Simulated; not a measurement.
# TiNb: energy against the total moment, part 2 of 4

Does TiNb want a moment, and how stiff is it? The total moment is held at a row of values. Methods of the runs shown: PAW.

DFT LDA; a Materials Project cell. The steps go on from the part before.

**3. No spin polarisation, PAW**

File input.yaml:

```yaml
crystal:
  lattice:
    - [1.64100443, -2.31804545, 0.0]
    - [1.64100443, 2.31804545, 0.0]
    - [0.0, 0.0, 4.64594597]
  atoms:
    - { symbol: Ti, position: [0.5, 0.5, 0.5] }
    - { symbol: Nb, position: [0.0, 0.0, 0.0] }
kpoints:
  mp_grid: { grid: [11, 11, 6] }
scf:
  occupations: { method: fermi_dirac, width: 0.05 }
  lower_state_search: "off"
hamiltonian:
  xc: lda
  pseudopotentials: { kind: paw }
output:
  forces: true
  stress: true
  eigenvalues: true
  populations: true
  dos: { projected: true, de: 0.1, e_range: [-8, 5] }
```

Launch:

```sh
> dft run input.yaml --threads 1 --pin off --max-ram 3072MiB --backend cpu --events-out ev --progress --plain --runs-dir out
```

The program printed:

```text
[... 7 set-up lines as earlier in the session ...]
Crystal: 2 atoms, lattice volume = 35.346 Å³
Basis set: ecut = 420 eV, 709 PW (Γ)
Bands: 17, of which v1, the nominal top of the filled ones, is band 13 counted from 1 (12 counted from 0)
[... 2 set-up lines as earlier in the session ...]
k-points: 144 of 726
[... 7 set-up lines as earlier in the session ...]
Initial density: superposition of atomic densities (neutral atoms: chi_scale 0, normalization atom), corrected by the library's trained network
[... 2 set-up lines as earlier in the session ...]
SCF iter   1: F=—  HF=-6892.782592 eV  |F-HF|=—  |Δ(HF+E_count)|=         —  Δρ=6.73e-3  dr2=7.04e-3  ethr=1.77e-3  ⟨swp⟩=5.1  Hψ=10220  notcnv=0
preconditioner: auto → none  [metal: Δε(μ)=0.009 eV  Ē_g=3.601 eV  σ=0.050 eV  W_gap=0.04  n_scr=6 (ndim 8)  ℏωp=18.7 eV  f_vac=0.000  D(μ)=3.94/eV (n_scr^D=42)  sad-step TF]
SCF iter   2: F=—  HF=-6892.781416 eV  |F-HF|=—  |Δ(HF+E_count)|=   1.18e-3  Δρ=3.69e-3  dr2=3.34e-3  ethr=2.81e-5  ⟨swp⟩=2.2  Hψ=4637  notcnv=0  defer=2
SCF iter   3: F=—  HF=-6892.780901 eV  |F-HF|=—  |Δ(HF+E_count)|=   5.15e-4  Δρ=5.63e-4  dr2=1.18e-4  ethr=1.34e-5  ⟨swp⟩=2.2  Hψ=2934  notcnv=0  defer=2
SCF iter   4: F=—  HF=-6892.780896 eV  |F-HF|=—  |Δ(HF+E_count)|=   5.15e-6  Δρ=1.93e-4  dr2=3.93e-5  ethr=4.73e-7  ⟨swp⟩=2.5  Hψ=3509  notcnv=0  defer=2
SCF iter   5: F=—  HF=-6892.780891 eV  |F-HF|=—  |Δ(HF+E_count)|=   4.35e-6  Δρ=5.76e-5  dr2=2.73e-6  ethr=1.57e-7  ⟨swp⟩=1.3  Hψ=2546  notcnv=0  defer=2
SCF iter   6: F=-6892.780891 eV  HF=-6892.780891 eV  |F-HF|=1.27e-8  |Δ(HF+E_count)|=   4.23e-7  Δρ=1.17e-5  dr2=2.81e-8  ethr=4.00e-10  ⟨swp⟩=3.1  Hψ=9128  notcnv=0
SCF 1 converged in 6 iterations: F = -6892.780891 eV  dr2 = 2.81e-8
SCF converged after 6 iterations
Free energy (F): -6892.780891 eV
Harris-Foulkes:  -6892.780891 eV  (|F-HF|=1.27e-8)
Internal energy: -6892.749222 eV  (E = F + TS)
E sigma→0 (E₀):  -6892.765056 eV
Entropy (-TS):   -0.031669 eV (-15.835 meV/atom)
Fermi energy:    15.209052 eV
--- Per-component energies (eV) ---
  E_band       = -229.081243
  E_kinetic    = 667.387412
  E_local      = -1515.789485  (includes V_loc(G=0)·N_el)
  E_nonlocal   = 136.984084
  E_hartree    = 549.523224
  E_xc         = -270.750162
  E_vxc        = -333.830548  (∫ρ·V_xc dr)
  E_paw        = -3964.242048  (= ΣΔE_a)
  E_vpaw       = -282.881300  (= ΣTr[D̂ρ^β])
  E_aug_tail   = 0.000111  (compensation charges beyond the density's cutoff)
  E_ewald      = -2496.614003
  E_core_change = 0.751645  (= ΣΔE_core)
  E_smearing   = -0.031669  (= −TS)
  E_closure    = -0.000000  (closes the sum)
  Σ components = -6892.780891   (vs F -6892.780891, Δ=0.00e0)
--- Forces (eV/Å), atoms counted from 1 ---
  atom   1  Ti     0.00000000     0.00000000     0.00000000
  atom   2  Nb     0.00000000     0.00000000     0.00000000
  max |Σ_I F_I| component: 1.97e-31 eV/Å
--- Stress (GPa, compression-positive) ---
      -10.237903       0.000000       0.000000
        0.000000      -9.175423       0.000000
        0.000000       0.000000      -9.703185
  P = ⅓ Tr σ = -9.7055 GPa (-97.055 kbar)
--- Band table (eV; the first three rows and the last of 144) ---
  k-point 0: bands = ["-40.6788", "-38.8686", "-17.3252", "-17.0407", "-16.9428", "-14.9425", "-14.5221", "-14.3105", "9.3163", "12.0482", "14.0263", "15.9133", "15.9184", "15.9305", "16.9733", "17.8835", "17.9592"]
  k-point 1: bands = ["-40.6778", "-38.8700", "-17.3028", "-17.0389", "-16.9428", "-14.9722", "-14.5250", "-14.3105", "9.5750", "12.0645", "14.1048", "15.8110", "15.8568", "16.1349", "16.4034", "17.8074", "17.9513"]
  k-point 2: bands = ["-40.6758", "-38.8728", "-17.2564", "-17.0352", "-16.9427", "-15.0332", "-14.5308", "-14.3104", "10.2822", "11.9295", "14.3028", "15.3364", "15.5328", "15.8385", "16.7551", "17.6135", "17.9368"]
  k-point 143: bands = ["-40.5653", "-38.6494", "-17.4911", "-17.2586", "-17.1307", "-15.5057", "-15.0230", "-14.8315", "12.3972", "13.1622", "13.7871", "14.3971", "16.0666", "16.3894", "16.9096", "17.1651", "19.0994"]
--- Löwdin populations: 2 sites ---
  site symbol       q [e]
     0     Ti     11.6158
     1     Nb     13.2436
  spilling = 0.005624 (of n_electrons = 25.000000)
```

It took 5.5 s on 1 thread of Arm Neoverse V1, shared host; peak memory 0.36 GiB.

Result: pressure -9.71 GPa; no gap.

States per cell, counted by energy window (eV from the Fermi level, on a grid of 0.10 eV):

```tsv
from	to	total	Ti 3d	Nb 4d
-6	-5	0.07	0.00	0.00
-5	-4	0.24	0.00	0.01
-4	-3	0.69	0.06	0.20
-3	-2	2.28	0.50	1.26
-2	-1	2.09	0.72	1.20
-1	0	3.34	1.44	1.62
0	1	2.77	1.55	0.81
1	2	1.16	0.68	0.38
2	3	3.31	2.25	0.98
```

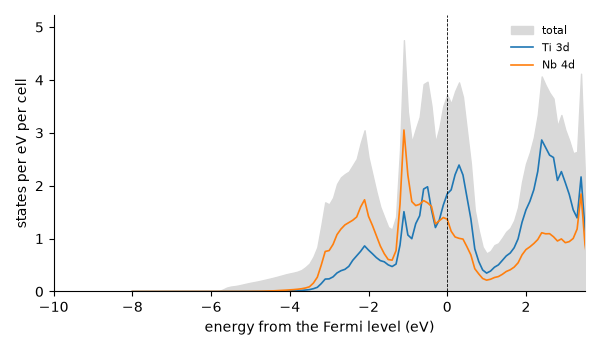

Density of states, total and projected.

**4. Total moment held at 0 μB, PAW**

Edit input.yaml of step 3 so:

```diff
@@ -8,2 +8,6 @@
     - { symbol: Nb, position: [0.0, 0.0, 0.0] }
+magnetization:
+  spin_polarized: true
+  initial_magnetization: 0.0
+  spin_locking: { lock_magnetization: hard }
 kpoints:
@@ -20,3 +24 @@
   eigenvalues: true
-  populations: true
-  dos: { projected: true, de: 0.1, e_range: [-8, 5] }
```

Launch:

```sh
> dft run input.yaml --threads 1 --pin off --max-ram 3072MiB --backend cpu --events-out ev --progress --plain --runs-dir out
```

The program printed, shortened:

```text
Warning: output.stress: scf.convergence.dr2_threshold = 1e-7 eV (the SCF's general default) is looser than the 2e-10 eV advised for a printed stress (1e-10 eV for each atom of the cell: 2). What an SCF threshold leaves in a stress goes as its square root, and in the free energy as the [...]
[... 4 set-up lines as earlier in the session ...]
[...]
Crystal: 2 atoms, lattice volume = 35.346 Å³
[...]
--- Forces (eV/Å), atoms counted from 1 ---
  atom   1  Ti    -0.00000000     0.00000000     0.00000000
  atom   2  Nb     0.00000000     0.00000000     0.00000000
[...]
--- Stress (GPa, compression-positive) ---
      -10.238549       0.000000       0.000000
        0.000000      -9.176183       0.000000
        0.000000       0.000000      -9.703961
  P = ⅓ Tr σ = -9.7062 GPa (-97.062 kbar)
--- Band table (eV; the first three rows and the last of 288) ---
  k-point 0 ↑: bands = ["-40.6789", "-38.8688", "-17.3253", "-17.0409", "-16.9429", "-14.9426", "-14.5222", "-14.3107", "9.3163", "12.0482", "14.0263", "15.9132", "15.9183", "15.9305", "16.9733", "17.8834", "17.9591"]
[...]
```

Wall time 7.3 s (1 thread of Arm Neoverse V1, shared host); peak memory 0.39 GiB.

Read from it: total moment 0.00 μB; site moments Ti1 0.00, Nb2 0.00 μB; pressure -9.71 GPa; no gap.

**5. Total moment held at 0.1 μB, PAW**

Edit input.yaml of step 4 so:

```diff
@@ -6,7 +6,7 @@
   atoms:
-    - { symbol: Ti, position: [0.5, 0.5, 0.5] }
-    - { symbol: Nb, position: [0.0, 0.0, 0.0] }
+    - { symbol: Ti, position: [0.5, 0.5, 0.5], spin: 0.05 }
+    - { symbol: Nb, position: [0.0, 0.0, 0.0], spin: 0.05 }
 magnetization:
   spin_polarized: true
-  initial_magnetization: 0.0
+  initial_magnetization: 0.1
   spin_locking: { lock_magnetization: hard }
@@ -24 +24,5 @@
   eigenvalues: true
+  write_density: true
+  write_potential: true
+  elf: true
+  volumetric_format: npy
```

Launch:

```sh
> dft run input.yaml --threads 1 --pin off --max-ram 3072MiB --backend cpu --events-out ev --progress --plain --runs-dir out
```

The program printed:

```text
Warning: output.stress: scf.convergence.dr2_threshold = 1e-7 eV (the SCF's general default) is looser than the 2e-10 eV advised for a printed stress (1e-10 eV for each atom of the cell: 2). What an SCF threshold leaves in a stress goes as its square root, and in the free energy as the threshold itself, and one threshold admits the most on a small cell: of the crystals measured, under no hybrid functional and no lock of the moments, on runs that ended without the residual-converged pass, on stresses that held no estimate of that error, the worst erred by over 100 MPa in a component at 1e-7 eV an atom and by under 5 at 1e-10. Set scf.convergence.dr2_threshold to 2e-10 eV or tighter. The threshold is an SCF's pass mark: one that does not reach it within its budget of iterations ends unconverged, or closes short of it on a stop that the run arms, and scf.convergence.dr2_threshold's page says what that costs each kind of run
[... 7 set-up lines as earlier in the session ...]
Crystal: 2 atoms, lattice volume = 35.346 Å³
Basis set: ecut = 420 eV, 709 PW (Γ)
Bands: 17, of which v1, the nominal top of the filled ones, is band 13 counted from 1 (12 counted from 0)
[... 2 set-up lines as earlier in the session ...]
Magnetic group: BNS 65.481 (UNI 579), of the structure as read, at distance tolerance 3.3e-5 Å
k-points: 144 of 726
[... 8 set-up lines as earlier in the session ...]
Starting moments: Σ|m| = 0.1 μB on 2 of 2 sites
[... 2 set-up lines as earlier in the session ...]
SCF iter   1: F=—  HF=-6894.026343 eV  |F-HF|=—  |Δ(HF+E_count)|=         —  Δρ=4.78e-2 (↑4.78e-2 ↓4.60e-2)  dr2=8.64e0  dr2_m=5.90e-4  M=0.100 μB ∫|m|=0.100 μB  β_m=0.30  ethr=3.10e-3  ⟨swp⟩=5.0  Hψ=20343  notcnv=0
preconditioner: auto → none  [metal: Δε(μ)=0.002 eV  Ē_g=3.774 eV  σ=0.050 eV  W_gap=0.01  n_scr=6 (ndim 8)  ℏωp=18.7 eV  f_vac=0.000  D(μ)=3.86/eV (n_scr^D=42)  sad-step TF]
SCF iter   2: F=—  HF=-6893.193585 eV  |F-HF|=—  |Δ(HF+E_count)|=   8.33e-1  Δρ=2.80e-2 (↑2.80e-2 ↓2.65e-2)  dr2=1.12e0  dr2_m=3.28e-4  M=0.100 μB ∫|m|=0.100 μB  β_m=0.35  ethr=3.10e-3  ⟨swp⟩=2.4  Hψ=9438  notcnv=0
SCF iter   3: F=—  HF=-6892.854954 eV  |F-HF|=—  |Δ(HF+E_count)|=   3.39e-1  Δρ=1.51e-2 (↑1.51e-2 ↓1.47e-2)  dr2=7.26e-1  dr2_m=1.12e-4  M=0.100 μB ∫|m|=0.100 μB  β_m=0.36  ethr=3.10e-3  ⟨swp⟩=2.4  Hψ=9149  notcnv=0
SCF iter   4: F=—  HF=-6892.780967 eV  |F-HF|=—  |Δ(HF+E_count)|=   7.40e-2  Δρ=4.79e-3 (↑4.60e-3 ↓4.79e-3)  dr2=2.48e-2  dr2_m=2.68e-5  M=0.100 μB ∫|m|=0.100 μB  β_m=0.56  ethr=2.90e-3  ⟨swp⟩=2.0  Hψ=7731  notcnv=0  defer=3
SCF iter   5: F=—  HF=-6892.781782 eV  |F-HF|=—  |Δ(HF+E_count)|=   8.15e-4  Δρ=1.45e-3 (↑1.39e-3 ↓1.45e-3)  dr2=7.12e-3  dr2_m=3.05e-6  M=0.100 μB ∫|m|=0.100 μB  β_m=0.46  ethr=9.93e-5  ⟨swp⟩=2.4  Hψ=8688  notcnv=0  defer=3
SCF iter   6: F=—  HF=-6892.780650 eV  |F-HF|=—  |Δ(HF+E_count)|=   1.13e-3  Δρ=6.84e-4 (↑6.84e-4 ↓6.12e-4)  dr2=6.32e-4  dr2_m=1.52e-6  M=0.100 μB ∫|m|=0.100 μB  β_m=0.60  ethr=2.85e-5  ⟨swp⟩=1.1  Hψ=4910  notcnv=0  defer=3
SCF iter   7: F=—  HF=-6892.780461 eV  |F-HF|=—  |Δ(HF+E_count)|=   1.89e-4  Δρ=9.26e-5 (↑5.86e-5 ↓9.26e-5)  dr2=1.07e-5  dr2_m=4.25e-7  M=0.100 μB ∫|m|=0.100 μB  β_m=0.61  ethr=2.53e-6  ⟨swp⟩=2.1  Hψ=7125  notcnv=0  defer=3
SCF iter   8: F=—  HF=-6892.780461 eV  |F-HF|=—  |Δ(HF+E_count)|=   5.40e-7  Δρ=2.99e-5 (↑2.93e-5 ↓2.99e-5)  dr2=2.18e-7  dr2_m=1.95e-7  M=0.100 μB ∫|m|=0.100 μB  β_m=0.71  ethr=4.26e-8  ⟨swp⟩=1.5  Hψ=5416  notcnv=0  defer=3
iter 9 did not close the SCF: its close was put off for a magnetic moment that had not settled (scf_convergence_deferred on its scf_iter line)
SCF iter   9: F=-6892.780462 eV  HF=-6892.780462 eV  |F-HF|=1.87e-8  |Δ(HF+E_count)|=   2.04e-7  Δρ=1.66e-5 (↑1.66e-5 ↓1.17e-5)  dr2=2.58e-8  dr2_m=6.33e-8  M=0.100 μB ∫|m|=0.100 μB  β_m=0.85  ethr=4.00e-10  ⟨swp⟩=7.7  Hψ=28499  notcnv=0
iter 10 did not close the SCF: its close was put off for a magnetic moment that had not settled (scf_convergence_deferred on its scf_iter line)
SCF iter  10: F=-6892.780462 eV  HF=-6892.780462 eV  |F-HF|=5.72e-9  |Δ(HF+E_count)|=   8.19e-8  Δρ=5.34e-6 (↑2.80e-6 ↓5.34e-6)  dr2=8.99e-9  dr2_m=3.90e-9  M=0.100 μB ∫|m|=0.100 μB  β_m=0.90  ethr=1.03e-10  ⟨swp⟩=4.1  Hψ=24026  notcnv=0
iter 11 did not close the SCF: its close was put off for a magnetic moment that had not settled (scf_convergence_deferred on its scf_iter line)
SCF iter  11: F=-6892.780462 eV  HF=-6892.780462 eV  |F-HF|=9.06e-9  |Δ(HF+E_count)|=   3.75e-9  Δρ=2.47e-6 (↑2.47e-6 ↓1.45e-6)  dr2=9.52e-9  dr2_m=9.06e-11  M=0.100 μB ∫|m|=0.100 μB  β_m=0.76  ethr=3.60e-11  ⟨swp⟩=4.0  Hψ=24165  notcnv=0
SCF iter  12: F=-6892.780462 eV  HF=-6892.780462 eV  |F-HF|=6.04e-10  |Δ(HF+E_count)|=   1.03e-9  Δρ=6.47e-7 (↑5.57e-7 ↓6.47e-7)  dr2=6.43e-10  dr2_m=7.55e-12  M=0.100 μB ∫|m|=0.100 μB  ethr=3.60e-11  ⟨swp⟩=4.0  Hψ=22034  notcnv=0
SCF 1 converged in 12 iterations: F = -6892.780462 eV  dr2 = 6.43e-10
SCF converged after 12 iterations
Stability checked in part: among states of this total moment the steps that led to this state did not find it unstable. No probe was made; neither looks for a lower state of another moment (fixed_total_moment; see scf.lower_state_search)
Magnetization: 0.1000 μB (12.5500 up, 12.4500 down)
Absolute magnetization: 0.1000 μB (∫|ρ↑−ρ↓|, with the PAW one-centre terms)
Spin contamination: 0.0001 ħ² per cell (⟨S²⟩ above its minimum at these occupations)
Per-site moments (μB) at R_I (Å): [(0.04929061629379381, 1.1715457697242924), (0.021895366344210746, 1.1715457697242924)]
Free energy (F): -6892.780462 eV
Harris-Foulkes:  -6892.780462 eV  (|F-HF|=6.04e-10)
Internal energy: -6892.749002 eV  (E = F + TS)
E sigma→0 (E₀):  -6892.764732 eV
Entropy (-TS):   -0.031460 eV (-15.730 meV/atom)
Fermi energy:    15.209230 (↑ 15.217857, ↓ 15.200602) eV
--- Per-component energies (eV) ---
  E_band       = -229.076302
  E_kinetic    = 667.391516
  E_local      = -1515.801876  (includes V_loc(G=0)·N_el)
  E_nonlocal   = 136.987130
  E_hartree    = 549.531452
  E_xc         = -270.750977
  E_vxc        = -333.831683  (∫ρ·V_xc dr)
  E_paw        = -3964.243999  (= ΣΔE_a)
  E_vpaw       = -282.884799  (= ΣTr[D̂ρ^β])
  E_aug_tail   = 0.000111  (compensation charges beyond the density's cutoff)
  E_ewald      = -2496.614003
  E_core_change = 0.751645  (= ΣΔE_core)
  E_smearing   = -0.031460  (= −TS)
  E_closure    = 0.000000  (closes the sum)
  Σ components = -6892.780462   (vs F -6892.780462, Δ=0.00e0)
--- Forces (eV/Å), atoms counted from 1 ---
  atom   1  Ti    -0.00000000     0.00000000     0.00000000
  atom   2  Nb    -0.00000000     0.00000000     0.00000000
  max |Σ_I F_I| component: 6.51e-30 eV/Å
--- Stress (GPa, compression-positive) ---
      -10.219670       0.000000       0.000000
        0.000000      -9.178933       0.000000
        0.000000       0.000000      -9.713202
  P = ⅓ Tr σ = -9.7039 GPa (-97.039 kbar)
--- Band table (eV; the first three rows and the last of 288) ---
  k-point 0 ↑: bands = ["-40.6982", "-38.8756", "-17.3445", "-17.0595", "-16.9626", "-14.9518", "-14.5297", "-14.3167", "9.3005", "12.0341", "14.0140", "15.8954", "15.9003", "15.9117", "16.9576", "17.8672", "17.9424"]
  k-point 1 ↑: bands = ["-40.6972", "-38.8770", "-17.3223", "-17.0577", "-16.9626", "-14.9814", "-14.5327", "-14.3167", "9.5594", "12.0502", "14.0929", "15.7918", "15.8392", "16.1168", "16.3877", "17.7910", "17.9344"]
  k-point 2 ↑: bands = ["-40.6952", "-38.8797", "-17.2761", "-17.0540", "-16.9626", "-15.0422", "-14.5385", "-14.3166", "10.2671", "11.9142", "14.2922", "15.3226", "15.5122", "15.8199", "16.7367", "17.5964", "17.9197"]
  k-point 143 ↓: bands = ["-40.5441", "-38.6431", "-17.4695", "-17.2378", "-17.1094", "-15.4997", "-15.0158", "-14.8234", "12.4077", "13.1745", "13.8052", "14.4142", "16.0798", "16.4117", "16.9304", "17.1766", "19.1227"]
```

Wall time 19 s (1 thread of Arm Neoverse V1, shared host); peak memory 0.41 GiB.

Result: total moment 0.10 μB; site moments Ti1 0.05, Nb2 0.02 μB; pressure -9.70 GPa; no gap.

The fields are shown in the conventional cell of this run's space group, carried over from its grid by interpolation.

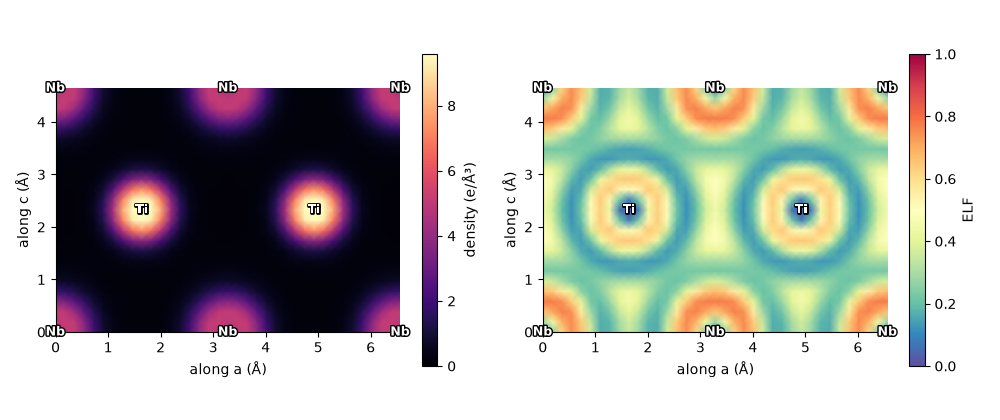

Density (left) and ELF (right) in a lattice plane of the grid's cell (edges 3.28 and 4.65 Å, at 0.000 of the third edge), which holds Ti and Nb. Only atoms in the plane are labelled. Both are smooth fields of the valence electrons: close to the nuclei they are not physical.

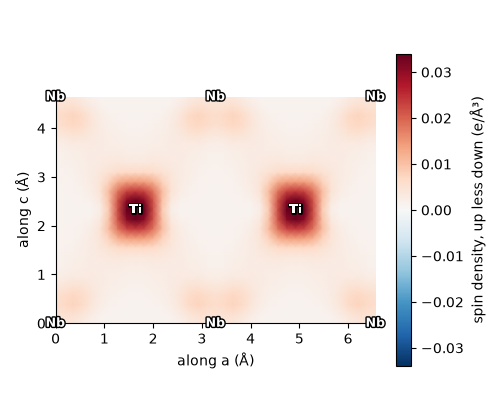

Spin density in a lattice plane of the grid's cell (edges 3.28 and 4.65 Å, at 0.000 of the third edge), which holds Ti and Nb.

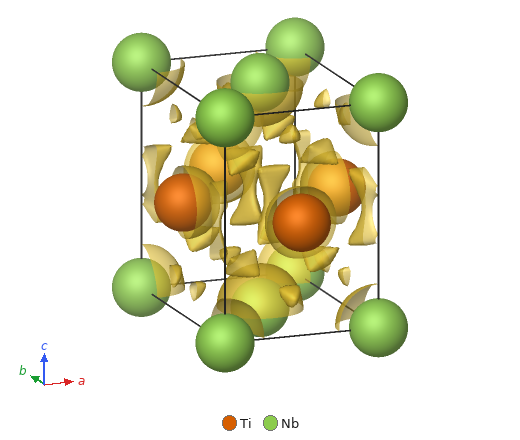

Surface of ELF = 0.49, drawn in one cell.

Outside the cores ELF peaks at 0.55 between the atoms, 1.8 Å from Ti.

**6. Total moment held at 0.3 μB, PAW**

File input.yaml:

```yaml
crystal:
  lattice:
    - [1.64100443, -2.31804545, 0.0]
    - [1.64100443, 2.31804545, 0.0]
    - [0.0, 0.0, 4.64594597]
  atoms:
    - { symbol: Ti, position: [0.5, 0.5, 0.5], spin: 0.15 }
    - { symbol: Nb, position: [0.0, 0.0, 0.0], spin: 0.15 }
magnetization:
  spin_polarized: true
  initial_magnetization: 0.3
  spin_locking: { lock_magnetization: hard }
kpoints:
  mp_grid: { grid: [11, 11, 6] }
scf:
  occupations: { method: fermi_dirac, width: 0.05 }
  lower_state_search: "off"
hamiltonian:
  xc: lda
  pseudopotentials: { kind: paw }
output:
  forces: true
  stress: true
  eigenvalues: true
```

Launch:

```sh
> dft run input.yaml --threads 1 --pin off --max-ram 3072MiB --backend cpu --events-out ev --progress --plain --runs-dir out
```

The program printed, shortened:

```text
Warning: output.stress: scf.convergence.dr2_threshold = 1e-7 eV (the SCF's general default) is looser than the 2e-10 eV advised for a printed stress (1e-10 eV for each atom of the cell: 2). What an SCF threshold leaves in a stress goes as its square root, and in the free energy as the [...]
[... 4 set-up lines as earlier in the session ...]
[...]
Crystal: 2 atoms, lattice volume = 35.346 Å³
[...]
--- Forces (eV/Å), atoms counted from 1 ---
  atom   1  Ti     0.00000000     0.00000000     0.00000000
  atom   2  Nb    -0.00000000     0.00000000     0.00000000
[...]
--- Stress (GPa, compression-positive) ---
      -10.067423       0.000000       0.000000
        0.000000      -9.218704       0.000000
        0.000000       0.000000      -9.766258
  P = ⅓ Tr σ = -9.6841 GPa (-96.841 kbar)
--- Band table (eV; the first three rows and the last of 288) ---
  k-point 0 ↑: bands = ["-40.7319", "-38.8899", "-17.3786", "-17.0918", "-16.9977", "-14.9706", "-14.5454", "-14.3297", "9.2691", "12.0062", "13.9894", "15.8616", "15.8666", "15.8766", "16.9265", "17.8383", "17.9122"]
[...]
```

It took 14 s on 1 thread of Arm Neoverse V1, shared host; peak memory 0.41 GiB.

In short: total moment 0.30 μB; site moments Ti1 0.15, Nb2 0.07 μB; pressure -9.68 GPa; no gap.

**7. Total moment held at 0.6 μB, PAW**

Edit input.yaml of step 6 so:

```diff
@@ -6,7 +6,7 @@
   atoms:
-    - { symbol: Ti, position: [0.5, 0.5, 0.5], spin: 0.15 }
-    - { symbol: Nb, position: [0.0, 0.0, 0.0], spin: 0.15 }
+    - { symbol: Ti, position: [0.5, 0.5, 0.5], spin: 0.3 }
+    - { symbol: Nb, position: [0.0, 0.0, 0.0], spin: 0.3 }
 magnetization:
   spin_polarized: true
-  initial_magnetization: 0.3
+  initial_magnetization: 0.6
   spin_locking: { lock_magnetization: hard }
```

Launch:

```sh
> dft run input.yaml --threads 1 --pin off --max-ram 3072MiB --backend cpu --events-out ev --progress --plain --runs-dir out
```

The program printed, shortened:

```text
Warning: output.stress: scf.convergence.dr2_threshold = 1e-7 eV (the SCF's general default) is looser than the 2e-10 eV advised for a printed stress (1e-10 eV for each atom of the cell: 2). What an SCF threshold leaves in a stress goes as its square root, and in the free energy as the [...]
[... 4 set-up lines as earlier in the session ...]
[...]
Crystal: 2 atoms, lattice volume = 35.346 Å³
[...]
--- Forces (eV/Å), atoms counted from 1 ---
  atom   1  Ti     0.00000000     0.00000000     0.00000000
  atom   2  Nb     0.00000000     0.00000000     0.00000000
[...]
--- Stress (GPa, compression-positive) ---
       -9.599600       0.000000       0.000000
        0.000000      -9.473170       0.000000
        0.000000       0.000000      -9.687654
  P = ⅓ Tr σ = -9.5868 GPa (-95.868 kbar)
--- Band table (eV; the first three rows and the last of 288) ---
  k-point 0 ↑: bands = ["-40.7724", "-38.9128", "-17.4215", "-17.1295", "-17.0410", "-14.9987", "-14.5694", "-14.3522", "9.2222", "11.9647", "13.9523", "15.8149", "15.8215", "15.8289", "16.8805", "17.8021", "17.8727"]
[...]
```

It took 16 s on 1 thread of Arm Neoverse V1, shared host; peak memory 0.41 GiB.

Read from it: total moment 0.60 μB; site moments Ti1 0.30, Nb2 0.13 μB; pressure -9.59 GPa; no gap.

(Continued in part 3 of 4.)
